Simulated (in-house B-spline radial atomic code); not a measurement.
# Ba¹⁷⁺: ionisation energy by several methods

Wanted: one ionisation energy, Ba¹⁷⁺ to configuration [Kr] 4d2, up the ladder of functionals.

Program: in-house B-spline radial atomic code version 1. Level of theory: scalar-relativistic (X2C), several functionals, spin-polarised; spherical all-electron atom at the radial basis limit. These are calculated values, not measurements, unless marked.

### 1 The system

```
element       : barium (Z = 56)
charge        : +17
electrons     : 39
configuration : [Kr] 4d3
nucleus       : Fermi, rms radius 4.838 fm
```

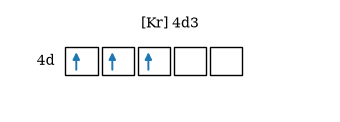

The shells outside the core, filled by Hund's rule for the drawing.

Where spins are not typed, each open shell is filled with up spins first.

### 2 OLYP, a GGA

Input settings:

```ini
Z = 56
electrons = 39.0
configuration = [Kr] 4d3
hamiltonian = x2c
method = optx,lyp
spin_polarised = True
nucleus = fermi
rms_radius = 4.8378
mass_number = 138
atomic_mass = 137.905247059
speed_of_light = 137.035999084
```

Main fields of the result record, rounded:

```text
{
  "status": "converged",
  "scf [iteration, energy, orbital gradient]": [
    [1, -7995.27800098, 2.37],
    [2, -8022.36167682, 0.872],
    [3, -8026.23258496, 0.259],
    [4, -8026.6318084, 0.0776],
    [5, -8026.66871205, 0.0329],
    [6, -8026.67508561, 0.000778],
    [7, -8026.67508992, 3.63e-05],
    [8, -8026.67508993, 1.28e-06],
    [9, -8026.67508993, 2.27e-08]
  ],
  "energy [hartree]": {"total": -8026.67508993, "kinetic": 8578.33985572, "nuclear": -18943.9614172, "coulomb": 2527.01761987, "xc": -188.071148363},
  "orbitals [hartree, bohr; first row names the columns]": [
    ["name", "occ", "eps", "<r>", "<r^2>", "<1/r>", "r_max"],
    ["1s up", 1.0, -1381.3104, 0.024945, 0.00085457, 64.103, 0.015663],
    ["1s down", 1.0, -1381.3095, 0.024945, 0.00085456, 64.103, 0.015663],
    ["2s up", 1.0, -231.30929, 0.10913, 0.01411, 14.658, 0.092769],
    ["2s down", 1.0, -231.24191, 0.10912, 0.014108, 14.661, 0.092758],
    ["2p up", 3.0, -209.24254, 0.0958, 0.011216, 13.363, 0.07426],
    ["2p down", 3.0, -209.19021, 0.095786, 0.011212, 13.365, 0.07425],
    ["3s up", 1.0, -60.238033, 0.29023, 0.096352, 5.2324, 0.26576],
    ["3s down", 1.0, -60.20374, 0.29006, 0.096217, 5.234, 0.26581],
    ["3p up", 3.0, -53.142162, 0.28772, 0.096016, 4.8497, 0.2596],
    ["3p down", 3.0, -53.102755, 0.28752, 0.095852, 4.8514, 0.25966],
    ["3d up", 5.0, -42.835066, 0.26385, 0.08203, 4.5755, 0.21355],
    ["3d down", 5.0, -42.775463, 0.26372, 0.081909, 4.576, 0.2137],
    ["4s up", 1.0, -22.274798, 0.63711, 0.45583, 2.2636, 0.6081],
    ["4s down", 1.0, -22.058377, 0.63718, 0.4561, 2.2636, 0.60774],
    ["4p up", 3.0, -19.820804, 0.66181, 0.49467, 2.0979, 0.62877],
    ["4p down", 3.0, -19.605483, 0.66233, 0.49571, 2.0965, 0.62835],
    ["4d up", 3.0, -16.208368, 0.69269, 0.54825, 1.9062, 0.64671]
  ],
  "sum_r [bohr^k]": {"-1": 345.867, "1": 13.11156, "2": 7.212902},
  "radius_at_0.001 [bohr]": 1.688,
  "radius_enclosing [bohr]": {"0.5": 0.255, "0.9": 0.7333, "0.99": 1.105},
  "slater [hartree]": {
    "F0(4p up,4p up)": 1.3548,
    "F2(4p up,4p up)": 0.71428,
    "F0(4p up,4p down)": 1.3543,
    "F2(4p up,4p down)": 0.71385,
    "F0(4p up,4d up)": 1.3233,
    "F2(4p up,4d up)": 0.68622,
    "G1(4p up,4d up)": 0.86694,
    "G3(4p up,4d up)": 0.55012,
    "F0(4p down,4p down)": 1.3539,
    "F2(4p down,4p down)": 0.71342,
    "F0(4p down,4d up)": 1.3228,
    "F2(4p down,4d up)": 0.68583,
    "F0(4d up,4d up)": 1.2958,
    "F2(4d up,4d up)": 0.66742,
    "F4(4d up,4d up)": 0.4528
  },
  "ionisation_energy [hartree]": 16.7911034
}
```

Wall time 0.25 s (1 thread, shared host).

The run also solves the next ion with the same method; the record keeps the difference, ionisation_energy. radius_at_0.001 is where the density falls to 0.001 electrons per bohr³.

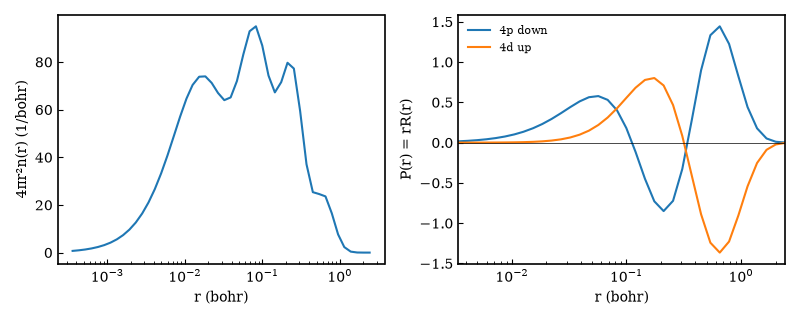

Radial density (left) and the radial functions of 4p down, 4d up (right).

Clear maxima of the radial density (full grid of the record): 0.018, 0.083, 0.21 bohr.

### 3 RPBE, a GGA

The settings differ from step 2 so:

```diff
@@ -4,3 +4,3 @@
 hamiltonian = x2c
-method = optx,lyp
+method = rpbe,pbe
 spin_polarised = True
```

Results of the run:

```text
{
  "status": "converged",
  "iterations": 9,
  "energy [hartree]": {"total": -8024.36663611, "kinetic": 8576.3996069, "nuclear": -18940.2175472, "coulomb": 2525.12564467, "xc": -185.674340524},
  "orbitals [hartree, bohr; first row names the columns]": [
    ["name", "occ", "eps", "<r>"],
    ["1s up", 1.0, -1381.503, 0.024939],
    ["1s down", 1.0, -1381.5028, 0.024939],
    ["2s up", 1.0, -231.1327, 0.10913],
    ["2s down", 1.0, -231.06888, 0.10912],
    ["2p up", 3.0, -209.02447, 0.095806],
    ["2p down", 3.0, -208.97541, 0.095792],
    ["3s up", 1.0, -60.147618, 0.29028],
    ["3s down", 1.0, -60.118909, 0.29016],
    ["3p up", 3.0, -53.040142, 0.28783],
    ["3p down", 3.0, -53.00674, 0.28769],
    ["3d up", 5.0, -42.711861, 0.26411],
    ["3d down", 5.0, -42.658029, 0.26403],
    ["4s up", 1.0, -22.226913, 0.63774],
    ["4s down", 1.0, -22.022713, 0.6378],
    ["4p up", 3.0, -19.77221, 0.66271],
    ["4p down", 3.0, -19.569162, 0.66323],
    ["4d up", 3.0, -16.158706, 0.69414]
  ],
  "sum_r [bohr^k]": {"-1": 345.806, "1": 13.12638, "2": 7.231834},
  "ionisation_energy [hartree]": 16.7406492
}
```

Wall time 0.24 s (1 thread, shared host).

### 4 SCAN, a meta-GGA

The settings differ from step 3 so:

```diff
@@ -4,3 +4,3 @@
 hamiltonian = x2c
-method = rpbe,pbe
+method = scan,scan
 spin_polarised = True
```

Results of the run:

```text
{
  "status": "converged",
  "iterations": 8,
  "energy [hartree]": {"total": -8024.811569, "kinetic": 8576.27802005, "nuclear": -18939.9549938, "coulomb": 2525.00385717, "xc": -186.13845245},
  "orbitals [hartree, bohr; first row names the columns]": [
    ["name", "occ", "eps", "<r>"],
    ["1s up", 1.0, -1383.6768, 0.024944],
    ["1s down", 1.0, -1383.6741, 0.024944],
    ["2s up", 1.0, -232.16231, 0.10907],
    ["2s down", 1.0, -232.09815, 0.10906],
    ["2p up", 3.0, -209.82821, 0.095811],
    ["2p down", 3.0, -209.7733, 0.0958],
    ["3s up", 1.0, -60.650064, 0.28972],
    ["3s down", 1.0, -60.62025, 0.28964],
    ["3p up", 3.0, -53.409715, 0.28752],
    ["3p down", 3.0, -53.371735, 0.2874],
    ["3d up", 5.0, -42.909237, 0.26417],
    ["3d down", 5.0, -42.844106, 0.2641],
    ["4s up", 1.0, -22.408844, 0.63844],
    ["4s down", 1.0, -22.141295, 0.63867],
    ["4p up", 3.0, -19.891947, 0.66317],
    ["4p down", 3.0, -19.626349, 0.66358],
    ["4d up", 3.0, -16.177327, 0.69423]
  ],
  "sum_r [bohr^k]": {"-1": 345.7952, "1": 13.12839, "2": 7.233388},
  "ionisation_energy [hartree]": 16.7502565
}
```

It took 0.38 s on 1 thread, shared host.

Meta-GGA runs start from a PBE run whose iterations are not counted.

### 5 PW91, a GGA

The settings differ from step 4 so:

```diff
@@ -4,3 +4,3 @@
 hamiltonian = x2c
-method = scan,scan
+method = pw91,pw91
 spin_polarised = True
```

Results of the run:

```text
{
  "status": "converged",
  "iterations": 9,
  "energy [hartree]": {"total": -8024.91223095, "kinetic": 8576.75069554, "nuclear": -18940.7340859, "coulomb": 2525.29478137, "xc": -186.223621959},
  "orbitals [hartree, bohr; first row names the columns]": [
    ["name", "occ", "eps", "<r>"],
    ["1s up", 1.0, -1381.5984, 0.02494],
    ["1s down", 1.0, -1381.5978, 0.02494],
    ["2s up", 1.0, -231.15359, 0.10913],
    ["2s down", 1.0, -231.09044, 0.10912],
    ["2p up", 3.0, -209.08129, 0.095795],
    ["2p down", 3.0, -209.0321, 0.095782],
    ["3s up", 1.0, -60.152837, 0.29036],
    ["3s down", 1.0, -60.120627, 0.29024],
    ["3p up", 3.0, -53.055502, 0.28787],
    ["3p down", 3.0, -53.019249, 0.28773],
    ["3d up", 5.0, -42.727318, 0.26412],
    ["3d down", 5.0, -42.672725, 0.26404],
    ["4s up", 1.0, -22.225952, 0.63767],
    ["4s down", 1.0, -22.027284, 0.63768],
    ["4p up", 3.0, -19.773858, 0.66267],
    ["4p down", 3.0, -19.576149, 0.6631],
    ["4d up", 3.0, -16.163075, 0.69413]
  ],
  "sum_r [bohr^k]": {"-1": 345.8132, "1": 13.12616, "2": 7.232436},
  "ionisation_energy [hartree]": 16.7454138
}
```

Run time: 0.24 s. Hardware: 1 thread, shared host.

### 6 M06-L, a meta-GGA

The settings differ from step 5 so:

```diff
@@ -4,3 +4,3 @@
 hamiltonian = x2c
-method = pw91,pw91
+method = m06l
 spin_polarised = True
```

Results of the run:

```text
{
  "status": "converged",
  "warnings": ["states collapsed into the nucleus by a negative tau potential were left out of the aufbau"],
  "iterations": 30,
  "energy [hartree]": {"total": -8024.22659899, "kinetic": 8575.31337083, "nuclear": -18938.9478381, "coulomb": 2524.99217002, "xc": -185.58430176},
  "orbitals [hartree, bohr; first row names the columns]": [
    ["name", "occ", "eps", "<r>"],
    ["1s up", 1.0, -1383.568, 0.024942],
    ["1s down", 1.0, -1383.5661, 0.024942],
    ["2s up", 1.0, -232.28841, 0.10903],
    ["2s down", 1.0, -232.20688, 0.10901],
    ["2p up", 3.0, -209.85915, 0.095823],
    ["2p down", 3.0, -209.79598, 0.095805],
    ["3s up", 1.0, -60.737723, 0.28932],
    ["3s down", 1.0, -60.703908, 0.28925],
    ["3p up", 3.0, -53.457865, 0.28727],
    ["3p down", 3.0, -53.41668, 0.28716],
    ["3d up", 5.0, -42.93501, 0.26408],
    ["3d down", 5.0, -42.865052, 0.26403],
    ["4s up", 1.0, -22.441766, 0.63769],
    ["4s down", 1.0, -22.148872, 0.63848],
    ["4p up", 3.0, -19.912193, 0.66252],
    ["4p down", 3.0, -19.629228, 0.66424],
    ["4d up", 3.0, -16.187943, 0.69422]
  ],
  "sum_r [bohr^k]": {"-1": 345.7782, "1": 13.12428, "2": 7.223551},
  "ionisation_energy [hartree]": 16.7614322
}
```

Wall time 0.87 s (1 thread, shared host).

### 7 The ladder

| method | rung | total energy (hartree) | ΔSCF (eV) | −ε highest (eV) | ΔSCF less tabulated (eV) |
| --- | --- | --- | --- | --- | --- |
| OLYP | GGA | -8026.6751 | 456.91 | 441.05 (4d up) | +1.91 |
| RPBE | GGA | -8024.3666 | 455.54 | 439.70 (4d up) | +0.54 |
| PW91 | GGA | -8024.9122 | 455.67 | 439.82 (4d up) | +0.67 |
| SCAN | meta-GGA | -8024.8116 | 455.80 | 440.21 (4d up) | +0.80 |
| M06-L | meta-GGA | -8024.2266 | 456.10 | 440.50 (4d up) | +1.10 |

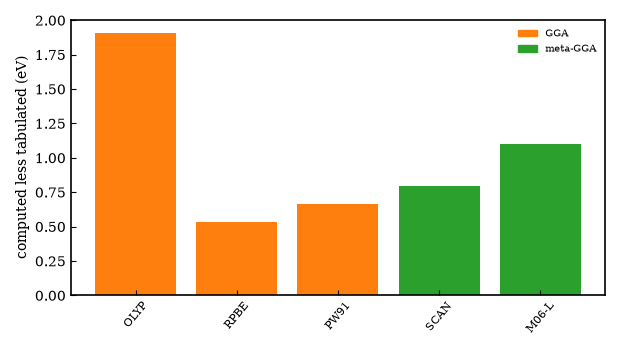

Error of each method against the tabulated value; one colour a rung.

What this shows: The tabulated ionisation energy is 455 ± 3 eV (tabulated theoretical; NIST Atomic Spectra Database). RPBE comes nearest (+0.54 eV) and OLYP is farthest (+1.91 eV, 0.42 %). The table's own uncertainty is as large as these misses, so the order means little. Relativistic terms that these runs lack can be as large as the gaps between close methods, so the nearest may be so by luck. Spin-orbit coupling is left out. Open shells are averaged (over orientations, and over spins where the run is restricted), while tables refer to the lowest levels. For the semilocal functionals minus the highest level recovers only 97 % of their own ΔSCF value, a mark of self-interaction.

Members of this set that are not shown: 2 used exact exchange with fractional occupations of an open shell, which is unsound here.

Cost against accuracy (CPU time on one thread of a shared host; * marks runs that also wrote radial tables):

| method | CPU time | miss (eV) |
| --- | --- | --- |
| RPBE | 0.24 s | +0.54 |
| PW91 | 0.24 s | +0.67 |
| OLYP* | 0.25 s | +1.91 |
| SCAN | 0.38 s | +0.80 |
| M06-L | 0.86 s | +1.10 |
